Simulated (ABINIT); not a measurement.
## AlN (P6_3mc): a self-consistent loop beyond G0W0, cycle by cycle

How far does self-consistency move the gap of AlN (P6_3mc)?

Program: ABINIT 10.8.3. Level of theory: PBE and many-body steps on it, plane waves. Results are calculated unless marked as measured.

The database entry behind the starting cell differs from later determinations by our own check (inner coordinate u about 0.002 short), so it need not match the best structure at ambient conditions.

### 1. The structure

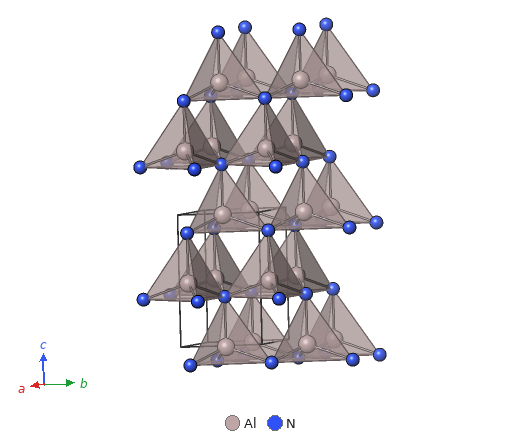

The cell as given, slightly off an axis (aluminium light grey, nitrogen blue). 2×2×2 cells are drawn. Some periodic images of atoms are drawn too.

The cell and positions come from the Crystallography Open Database and are kept as given unless a step says otherwise.

### 2. Empty states on the mesh, 3×3×4 mesh, 83 bands

This step: ABINIT 10.8.3; DFT, PBE, plane waves, norm-conserving pseudopotentials.

The sums over transitions need many empty states on a uniform mesh; this step solves for them.

run.abi reads:

```
acell 3*1.0 Angstrom
rprim 
  3.113000000011 -0.000000000003 0.000000000000
  -1.556500000003 2.695937081992 0.000000000000
  0.000000000000 0.000000000000 4.981000000000
ntypat 2
znucl 13 7
natom 4
typat 1 1 2 2
xred 
  0.333333333333 0.666666666667 0.000000000000
  0.666666666667 0.333333333333 0.500000000000
  0.333333333333 0.666666666667 0.380000000000
  0.666666666667 0.333333333333 0.880000000000
pp_dirpath "pseudos"
pseudos "Al.upf, N.upf"
ecut 36
ngkpt 3 3 4
nshiftk 1
shiftk 0 0 0
kptopt 1
chksymbreak 0
irdden 1
istwfk *1
nband 83
prtvol 0
optdriver 6
gwr_task "HDIAGO"
paral_kgb 0
occopt 1
indata_prefix "in"
outdata_prefix "out"
tmpdata_prefix "tmp"
```

Command:

```
$ OMP_NUM_THREADS=1 mpirun -n 8 abinit run.abi > log
```

The log of the run:

```text
.Version 10.8.3 of ABINIT. v10.8.2 released Aug 2026.

 Symmetries : space group P6_3 m c (#186); Bravais hP (primitive hexag.)
[... echo of the input left out ...]
== DATASET  1 ==================================================================
-   mpi_nproc: 8, omp_nthreads: 1 (-1 if OMP is not activated)

--- !DatasetInfo
iteration_state: {dtset: 1, }
dimensions: {natom: 4, nkpt: 9, mband: 83, nsppol: 1, nspinor: 1, nspden: 1, mpw: 2934, }
cutoff_energies: {ecut:  36.0, pawecutdg:  -1.0, }
[...]
Direct band gap semiconductor
 Fundamental gap:     4.220 (eV)
   VBM:     5.314 (eV) at k: [ 0.0000E+00,  0.0000E+00,  0.0000E+00]
   CBM:     9.535 (eV) at k: [ 0.0000E+00,  0.0000E+00,  0.0000E+00]
 Direct gap:         4.220 (eV) at k: [ 0.0000E+00,  0.0000E+00,  0.0000E+00]

== END DATASET(S) ==============================================================
================================================================================

 -outvars: echo values of variables after computation  --------
           etotal      0.0000000000E+00
            nband          83
             nkpt           9
          spgroup         186
 [... the other variables as echoed above ...]

 Calculation completed.
```

It took 15 s on 8 MPI ranks of AMD EPYC 9R45, shared host; peak memory 4.1 GiB; 2 min of CPU time.

Numbers from this step:

* gap: 4.220 eV
* k of the valence top: 0, 0, 0
* k of the conduction bottom: 0, 0, 0
* least direct gap: 4.220 eV
* k points computed: 9
* lowest point of the top converged band, above the valence top: 68.3986 eV

On this mesh the gap is 4.220 eV.

The density comes from a self-consistent run that is not shown.

### 3. Screening, 3×3×4 mesh, 75 bands, screening to 136.1 eV

The RPA dielectric matrix is built and inverted for each q.

This step: RPA screening on PBE, plane waves, norm-conserving pseudopotentials.

run.abi: that of step 2 with these lines changed.

```diff
@@ -22,10 +22,11 @@
 chksymbreak 0
-irdden 1
 istwfk *1
-nband 83
-prtvol 0
-optdriver 6
-gwr_task "HDIAGO"
-paral_kgb 0
 occopt 1
+irdwfk 1
+optdriver 3
+nband 75
+ecuteps 5
+inclvkb 2
+awtr 1
+symchi 1
 indata_prefix "in"
```

The log of the run:

```text
.Version 10.8.3 of ABINIT. v10.8.2 released Aug 2026.

 Symmetries : space group P6_3 m c (#186); Bravais hP (primitive hexag.)
[... echo of the input left out ...]
== DATASET  1 ==================================================================
-   mpi_nproc: 8, omp_nthreads: 1 (-1 if OMP is not activated)

--- !DatasetInfo
iteration_state: {dtset: 1, }
dimensions: {natom: 4, nkpt: 9, mband: 75, nsppol: 1, nspinor: 1, nspden: 1, mpw: 2934, }
cutoff_energies: {ecut:  36.0, pawecutdg:  -1.0, }
electrons: {nelect:   1.60000000E+01, charge:   0.00000000E+00, occopt:   1.00000000E+00, tsmear:   1.00000000E-02, }

 SCREENING: Calculation of the susceptibility and dielectric matrices

 Based on a program developped by R.W. Godby, V. Olevano, G. Onida, and L. Reining.
 Incorporated in ABINIT by V. Olevano, G.-M. Rignanese, and M. Torrent.
.Using double precision arithmetic ; gwpc =  8

[... cell and pseudopotentials left out ...]
--------------------------------------------------------------------------------

 ==== K-mesh for the wavefunctions ====
 Number of points in the irreducible wedge :     9
[... list of points left out ...]
 Together with 12 symmetry operations and time-reversal symmetry
 yields    36 points in the full Brillouin Zone.

 ==== Q-mesh for the screening function ====
 Number of points in the irreducible wedge :     9
[... list of points left out ...]
 Together with 12 symmetry operations and time-reversal symmetry
 yields    36 points in the full Brillouin Zone.

 setmesh: FFT mesh size selected  =    20x   20x   36
          total number of points  =        14400

 vcoul_init : cutoff-mode = AUXILIARY_FUNCTION
 q-points for optical limit:   1
     1)      0.000010    0.000020    0.000030

- screening: taking advantage of time-reversal symmetry
- Maximum band index for partially occupied states nbvw = 8
- Remaining bands to be divided among processors   nbcw = 67
- Number of bands treated by each node ~8

 Number of electrons calculated from density =   16.0000; Expected =   16.0000
 average of density, n =  0.056718
 r_s =    1.6146
 omega_plasma =   22.9728 [eV]

 calculating chi0 at frequencies [eV] :
  1    0.000000E+00    0.000000E+00
  2    0.000000E+00    2.297283E+01

--------------------------------------------------------------------------------
  q-point number  1        q = ( 0.000000, 0.000000, 0.000000) [r.l.u.]
--------------------------------------------------------------------------------
[... chi0 elements left out ...]
 For q-point:  0.000010 0.000020 0.000030
  dielectric constant =   4.8972
  dielectric constant without local fields =   5.3606

  Average fulfillment of the sum rule on Im[epsilon] for q-point    1 :     73.00  [%]
[... wings left out ...]
  q-point number  2        q = ( 0.333333, 0.000000, 0.000000) [r.l.u.]
--------------------------------------------------------------------------------
[... chi0 elements left out ...]
  Average fulfillment of the sum rule on Im[epsilon] for q-point    2 :     78.77  [%]

 [... 7 further q-points ...]
```

The job ended after 3.2 s (8 MPI ranks; peak memory 0.96 GiB; 24 s of CPU time).

This step gave:

| Item | Value |
| --- | --- |
| ε∞ with local fields, on this mesh, along the program's q direction | 4.897 |
| the same without local fields | 5.361 |
| plasma frequency | 22.97 eV |
| plane waves in the screening matrix | 135 |

Local fields lower ε∞ by 9 %. On a Γ-centred mesh this coarse the value itself is usually too large, while a short band sum pulls it down.

### 4. G0W0

The self-energy is evaluated for the states that the input lists, and the levels follow from it, in one-shot runs by the linearised quasiparticle equation.

This step: G0W0 on PBE, plane waves, norm-conserving pseudopotentials.

run.abi: that of step 3 with these lines changed.

```diff
@@ -25,8 +25,15 @@
 irdwfk 1
-optdriver 3
+optdriver 4
 nband 75
+gwcalctyp 0
+ecutsigx 36
+symsigma 1
+nkptgw 1
+kptgw 
+  0.0000000000 0.0000000000 0.0000000000
+bdgw 
+  6 10
 ecuteps 5
-inclvkb 2
-awtr 1
-symchi 1
+irdscr 1
+ppmodel 1
 indata_prefix "in"
```

The log of the run:

```text
.Version 10.8.3 of ABINIT. v10.8.2 released Aug 2026.

 Symmetries : space group P6_3 m c (#186); Bravais hP (primitive hexag.)
[... echo of the input left out ...]
== DATASET  1 ==================================================================
-   mpi_nproc: 8, omp_nthreads: 1 (-1 if OMP is not activated)

--- !DatasetInfo
iteration_state: {dtset: 1, }
dimensions: {natom: 4, nkpt: 9, mband: 75, nsppol: 1, nspinor: 1, nspden: 1, mpw: 2934, }
cutoff_energies: {ecut:  36.0, pawecutdg:  -1.0, }
electrons: {nelect:   1.60000000E+01, charge:   0.00000000E+00, occopt:   1.00000000E+00, tsmear:   1.00000000E-02, }

 SIGMA: Calculation of the GW corrections

 Based on a program developped by R.W. Godby, V. Olevano, G. Onida, and L. Reining.
 Incorporated in ABINIT by V. Olevano, G.-M. Rignanese, and M. Torrent.
.Using double precision arithmetic ; gwpc =  8

[... cell and pseudopotentials left out ...]
--------------------------------------------------------------------------------

 ==== K-mesh for the wavefunctions ====
 Number of points in the irreducible wedge :     9
[... list of points left out ...]
 Together with 12 symmetry operations and time-reversal symmetry
 yields    36 points in the full Brillouin Zone.

 ==== Q-mesh for screening function ====
 Number of points in the irreducible wedge :     9
[... list of points left out ...]
 Together with 12 symmetry operations and time-reversal symmetry
 yields    36 points in the full Brillouin Zone.

 vcoul_init : cutoff-mode = AUXILIARY_FUNCTION
 q-points for optical limit:   1
     1)      0.000010    0.000020    0.000030
 setmesh: FFT mesh size selected  =    27x   27x   54
          total number of points  =        39366

 Number of electrons calculated from density =   16.0000; Expected =   16.0000
 average of density, n =  0.056718
 r_s =    1.6146
 omega_plasma =   22.9728 [eV]

 === KS Band Gaps ===
  >>>> For spin  1
   Minimum direct gap =   4.2205 [eV], located at k-point      :   0.0000  0.0000  0.0000
   Fundamental gap    =   4.2205 [eV], Top of valence bands at :   0.0000  0.0000  0.0000
                                       Bottom of conduction at :   0.0000  0.0000  0.0000
 SIGMA fundamental parameters:
 PLASMON POLE MODEL  1
 number of plane-waves for SigmaX                 2863
 number of plane-waves for SigmaC and W            135
 number of plane-waves for wavefunctions          2863
 number of bands                                    75
 number of independent spin polarizations            1
 number of spinorial components                      1
 number of k-points in IBZ                           9
 number of q-points in IBZ                           9
 number of symmetry operations                      12
 number of k-points in BZ                           36
 number of q-points in BZ                           36
 number of frequencies for dSigma/dE                 9
 frequency step for dSigma/dE [eV]                0.25
 number of omega for Sigma on real axis              0
 max omega for Sigma on real axis  [eV]           0.00
 zcut for avoiding poles [eV]                     0.10

 EPSILON^-1 parameters (SCR file):
 dimension of the eps^-1 matrix on file            135
 dimension of the eps^-1 matrix used               135
 number of plane-waves for wavefunctions          2863
 number of bands                                    75
 number of q-points in IBZ                           9
 number of frequencies                               2
 number of real frequencies                          1
 number of imag frequencies                          1

 matrix elements of self-energy operator (all in [eV])

 Perturbative Calculation

--- !SelfEnergy_ee
iteration_state: {dtset: 1, }
kpoint     : [   0.000,    0.000,    0.000, ]
spin       : 1
KS_gap     :    4.220
QP_gap     :    5.364
Delta_QP_KS:    1.143
data: !SigmaeeData |
     Band     E0 <VxcDFT>   SigX SigC(E0)      Z dSigC/dE  Sig(E)    E-E0       E
        6   5.135 -16.993 -20.718   3.352   0.795  -0.258 -17.289  -0.296   4.838
        7   5.135 -16.993 -20.718   3.352   0.795  -0.258 -17.289  -0.296   4.838
        8   5.314 -17.085 -20.310   3.003   0.800  -0.250 -17.263  -0.178   5.137
        9   9.535 -12.505  -7.906  -3.431   0.826  -0.211 -11.540   0.965  10.500
       10  11.990 -10.792  -5.550  -4.041   0.832  -0.202  -9.793   0.999  12.989

== END DATASET(S) ==============================================================
================================================================================

 -outvars: echo values of variables after computation  --------
           etotal      0.0000000000E+00
            nband          75
             nkpt           9
          spgroup         186
 [... the other variables as echoed above ...]

 Calculation completed.
```

Elapsed: 2 s, on 8 MPI ranks; peak memory 0.11 GiB; 15 s of CPU time.

This step gave:

* G0W0 gap on the points computed: 5.363 eV
* starting gap on the mesh: 4.220 eV
* k of the valence top: 0, 0, 0
* k of the conduction bottom: 0, 0, 0
* Z at the valence top: 0.8
* Z at the conduction bottom: 0.826
* least direct G0W0 gap on the computed points: 5.363 eV

The gap on the mesh goes from 4.22 eV to 5.36 eV, a correction of +1.14 eV.

### 5. Self-consistent COHSEX, cycle 1

This step: self-consistent COHSEX on PBE, plane waves, norm-conserving pseudopotentials.

run.abi: that of step 4 with these lines changed.

```diff
@@ -27,13 +27,29 @@
 nband 75
-gwcalctyp 0
+gwcalctyp 27
 ecutsigx 36
-symsigma 1
-nkptgw 1
+symsigma 0
+nkptgw 9
 kptgw 
   0.0000000000 0.0000000000 0.0000000000
+  0.3333333333 0.0000000000 0.0000000000
+  0.3333333333 0.3333333333 0.0000000000
+  0.0000000000 0.0000000000 0.2500000000
+  0.3333333333 0.0000000000 0.2500000000
+  0.3333333333 0.3333333333 0.2500000000
+  0.0000000000 0.0000000000 0.5000000000
+  0.3333333333 0.0000000000 0.5000000000
+  0.3333333333 0.3333333333 0.5000000000
 bdgw 
-  6 10
+  1 22
+  1 22
+  1 22
+  1 22
+  1 22
+  1 22
+  1 22
+  1 22
+  1 22
 ecuteps 5
 irdscr 1
-ppmodel 1
+rhoqpmix 0.3
 indata_prefix "in"
```

The log of the run:

```text
.Version 10.8.3 of ABINIT. v10.8.2 released Aug 2026.

 Symmetries : space group P6_3 m c (#186); Bravais hP (primitive hexag.)
[... echo of the input left out ...]
== DATASET  1 ==================================================================
-   mpi_nproc: 8, omp_nthreads: 1 (-1 if OMP is not activated)

--- !DatasetInfo
iteration_state: {dtset: 1, }
dimensions: {natom: 4, nkpt: 9, mband: 75, nsppol: 1, nspinor: 1, nspden: 1, mpw: 2934, }
cutoff_energies: {ecut:  36.0, pawecutdg:  -1.0, }
electrons: {nelect:   1.60000000E+01, charge:   0.00000000E+00, occopt:   1.00000000E+00, tsmear:   1.00000000E-02, }

 SIGMA: Calculation of the GW corrections

 Based on a program developped by R.W. Godby, V. Olevano, G. Onida, and L. Reining.
 Incorporated in ABINIT by V. Olevano, G.-M. Rignanese, and M. Torrent.
.Using double precision arithmetic ; gwpc =  8

[... cell and pseudopotentials left out ...]
--------------------------------------------------------------------------------

 ==== K-mesh for the wavefunctions ====
 Number of points in the irreducible wedge :     9
[... list of points left out ...]
 Together with 12 symmetry operations and time-reversal symmetry
 yields    36 points in the full Brillouin Zone.

 ==== Q-mesh for screening function ====
 Number of points in the irreducible wedge :     9
[... list of points left out ...]
 Together with 12 symmetry operations and time-reversal symmetry
 yields    36 points in the full Brillouin Zone.

 vcoul_init : cutoff-mode = AUXILIARY_FUNCTION
 q-points for optical limit:   1
     1)      0.000010    0.000020    0.000030
 setmesh: FFT mesh size selected  =    27x   27x   54
          total number of points  =        39366

 Number of electrons calculated from density =   16.0000; Expected =   16.0000
[...]
QP_gap     :    9.772
Delta_QP_KS:    2.600
data: !SigmaeeData |
     Band     E_DFT   <VxcDFT>   E(N-1)  <Hhartree>   SigX  SigC[E(N-1)]    Z     dSigC/dE  Sig[E(N)]  DeltaE  E(N)_pert E(N)_diago
[...]
--- !SelfEnergy_ee
iteration_state: {dtset: 1, }
kpoint     : [   0.333,    0.333,    0.500, ]
spin       : 1
KS_gap     :    8.221
QP_gap     :   10.854
Delta_QP_KS:    2.633
data: !SigmaeeData |
     Band     E_DFT   <VxcDFT>   E(N-1)  <Hhartree>   SigX  SigC[E(N-1)]    Z     dSigC/dE  Sig[E(N)]  DeltaE  E(N)_pert E(N)_diago
[...]
21    28.583   -11.681    28.583    40.264    -3.693    -7.302     1.000     0.000   -10.995     0.686    29.269    29.284
       22    28.583   -11.681    28.583    40.264    -3.693    -7.303     1.000     0.000   -10.996     0.685    29.269    29.284

 New Fermi energy :        2.194488E-01 Ha ,    5.971505E+00 eV
 New Exchange energy :    -6.139470E+00 Ha ,   -1.670635E+02 eV

 === QP Band Gaps ===
  >>>> For spin  1
   Minimum direct gap =   6.5761 [eV], located at k-point      :   0.0000  0.0000  0.0000
   Fundamental gap    =   6.5761 [eV], Top of valence bands at :   0.0000  0.0000  0.0000
                                       Bottom of conduction at :   0.0000  0.0000  0.0000

 writing QP data on file : out_QPS

 Convergence of QP corrections
 >>>>> For spin  1 <<<<<
.  kptgw no:  1; Maximum DeltaE = (  -4.656   0.000) for band index:  1
.  kptgw no:  2; Maximum DeltaE = (  -4.501   0.000) for band index:  1
.  kptgw no:  3; Maximum DeltaE = (  -4.320   0.000) for band index:  1
[...]
.  kptgw no:  8; Maximum DeltaE = (  -4.411   0.000) for band index:  2
.  kptgw no:  9; Maximum DeltaE = (  -4.312   0.000) for band index:  1

== END DATASET(S) ==============================================================
================================================================================

 -outvars: echo values of variables after computation  --------
           etotal      0.0000000000E+00
            nband          75
             nkpt           9
          spgroup         186
 [... the other variables as echoed above ...]

 Calculation completed.
```

Run time: 8.1 s. Hardware: 8 MPI ranks; peak memory 2 GiB.

This step gave:

```yaml
quasiparticle_gap_on_the_mesh: 6.577 eV
gap_of_the_density_functional_on_the_mesh: 4.220 eV
k_of_the_valence_top: 0, 0, 0
k_of_the_conduction_bottom: 0, 0, 0
z_at_the_valence_top: 1
z_at_the_conduction_bottom: 1
least_direct_quasiparticle_gap_on_the_computed_points: 6.577 eV
```

Against G0W0 in ABINIT (3×3×4 mesh, 75 bands, screening to 136.1 eV, Godby-Needs plasmon pole), the gap moves by +1.214 eV.

(Part 1 of 3 ends here.)

[Paths, hosts, dates, memory and timing lines, banners, echoed tables and standing remarks are left out of the program output.]

[Logs are printed without paths, hosts, clocks, repeated set-up lines and the standing remarks that a program may print on its own settings, such as how far it seeks lower states.]

[Runs of the session that timed out or met a known fault of the program may be left out.]

[Hosts, paths, dates, database ids (printed as entryN), source tags and the programs' standing remarks are cut or masked in the printed files.]

[G0W0 gaps are taken among the corrected bands and points alone; a level outside them can change the order at an edge.]

[Where the unnamed code stands beside ABINIT at settings called matched, ABINIT's density can come from a denser mesh and the files from another edition; pairs whose starting gaps differed by over 0.03 eV were left out, so agreement reads better than it is.]
